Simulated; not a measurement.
# Charge states of V_N(2) in Be₃N₂

An N vacancy (V_N(2)) in Be₃N₂ (P6₃/mmc), in a supercell of 120 atoms. The energies are PBEsol results of an electronic-structure code. The number in brackets tells inequivalent sites apart, in the order of the run's input. Zero on the horizontal axis is the valence edge.

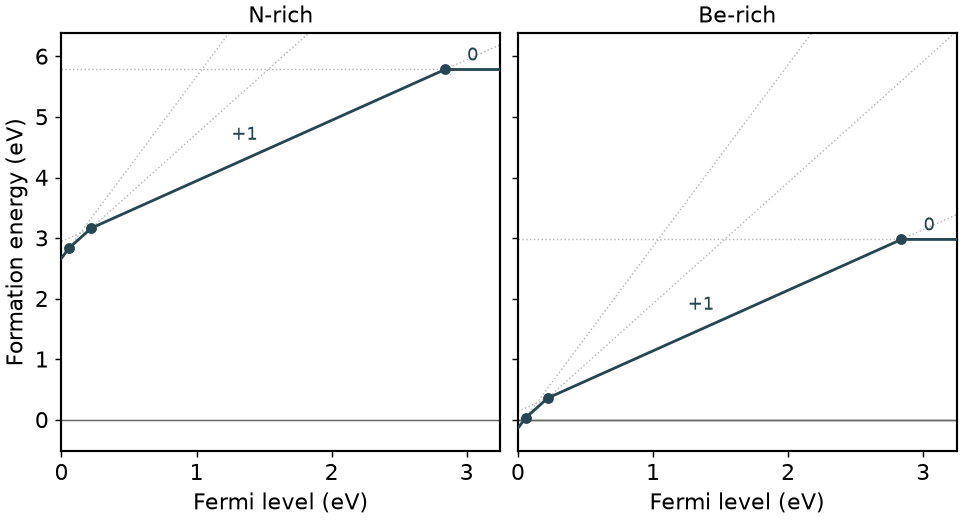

As the Fermi level rises through the gap, the lowest state goes +3 → +2 → +1 → 0. The transition levels are ε(+3/+2) = 0.06 eV, ε(+2/+1) = 0.22 eV and ε(+1/0) = 2.84 eV above the valence edge. ε(+3/+2) lies so close to a band edge that a cell of 120 atoms can't tell it from a shallow level. The range of +2 is narrower than the shift that the finite-size corrections give these levels, so it is uncertain. Going from N-rich to Be-rich conditions lowers all formation energies by 2.81 eV and leaves the transition levels where they are. Dotted lines continue the other charge states. Under Be-rich conditions the energy falls below zero for some positions of the Fermi level, where the crystal would take up the defect by itself. Compounds other than the host aren't considered in these limits. Charge states from +3 to 0 were run. Charged states carry corrections for the periodic images and the potential's zero, of up to 1.05 eV. PBEsol gives a gap of 3.25 eV, probably less than the measured one, and it can misplace deep levels by several tenths of an eV. The host's structure is taken as given; whether Be₃N₂ has it at room conditions isn't tested.

Values given without a source come from calculations.

Measured cost of this study's runs, whether or not they are used above, all on 4 threads of Arm Neoverse V2, shared host:

| run | level | formula | atoms | charge | k-mesh | cutoff | runs | wall time |
| --- | --- | --- | --- | --- | --- | --- | --- | --- |
| relaxation of atoms | PBEsol, spin-polarised | Be72N47 | 119 | 0 | 1×1×1 | 420 eV | 1 | 2.6 min |
| relaxation of atoms | PBEsol | Be72N47 | 119 | +1 | 1×1×1 | 420 eV | 1 | 1.9 min |
| relaxation of atoms | PBEsol, spin-polarised | Be72N47 | 119 | +2 | 1×1×1 | 420 eV | 1 | 3.9 min |
| relaxation of atoms | PBEsol | Be72N47 | 119 | +3 | 1×1×1 | 420 eV | 1 | 2.8 min |
| relaxation of atoms | PBEsol | Be3N2 | 30 | 0 | 2×2×1 | 420 eV | 1 | 2.5 s |
| SCF and bands | PBEsol | Be3N2 | 10 | 0 | 11×11×3 | 420 eV | 2 | 2.8 s each |
| SCF and fields at the nuclei, from a saved state | PBEsol, spin-polarised | Be72N47 | 119 | 0 | 2×2×2 | 420 eV | 1 | 4.8 min |
| SCF, from a saved state | PBEsol | Be72N47 | 119 | +1 | 2×2×2 | 420 eV | 1 | 2 min |
| SCF, from a saved state | PBEsol, spin-polarised | Be72N47 | 119 | 0 | 2×2×2 | 420 eV | 3 | 3.8 to 4.1 min each |
| SCF and fields at the nuclei, from a saved state | PBEsol, spin-polarised | Be72N47 | 119 | +2 | 2×2×2 | 420 eV | 1 | 3.9 min |
| SCF, from a saved state | PBEsol | Be72N47 | 119 | +3 | 2×2×2 | 420 eV | 1 | 1.9 min |
| SCF | PBEsol | Be3N2 | 30 | 0 | 4×4×2 | 420 eV | 1 | 3.5 s |
| place-levels (post-processing) | PBEsol | Be72N47 | 119 | 0 | – | – | 1 | 0.6 s |

Each time is that of one step. Some steps read the files of earlier runs, which need not all be listed here.
